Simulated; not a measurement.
# How the atoms of NbB₂ vibrate

NbB₂ (space group P6/mmm, No. 191). The arrows show how the atoms move in two of the vibrations at the zone centre; half a period later all arrows turn round. Modes computed with PBEsol by linear response (a plane-wave cutoff of 1116 eV and 18 × 18 × 16 k-points), at the computed lattice constants.

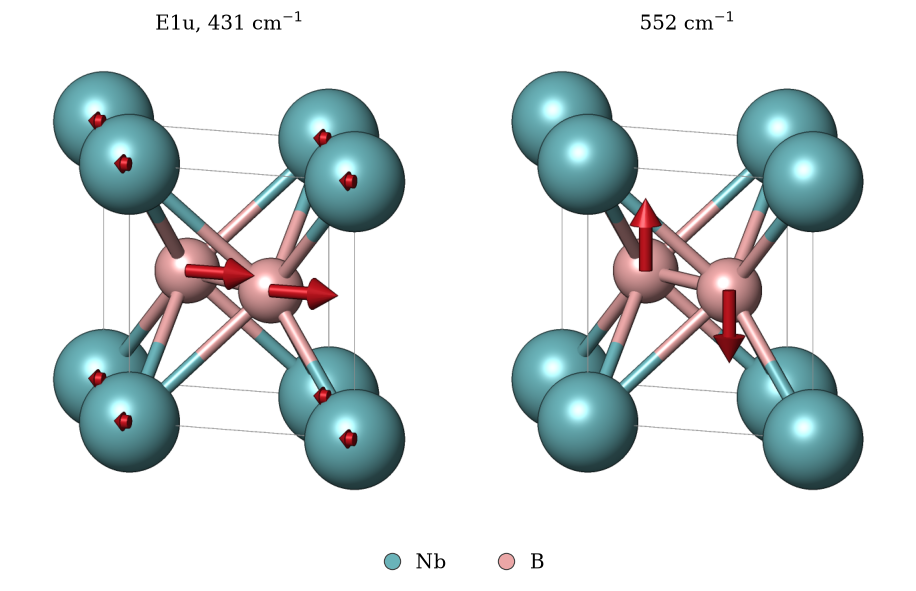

The E1u mode at 431 cm⁻¹ is twofold, so the motion can also point elsewhere; in it B has 81 % of the kinetic energy. The mode at 552 cm⁻¹: the Nb atom stays at rest and the B atoms move.

Run time: 1.7 min on 4 threads of Arm Neoverse V1, shared host (DFPT phonons, PBEsol, NbB2, 3 atoms, k-mesh 18×18×16, cutoff 1115.7 eV).
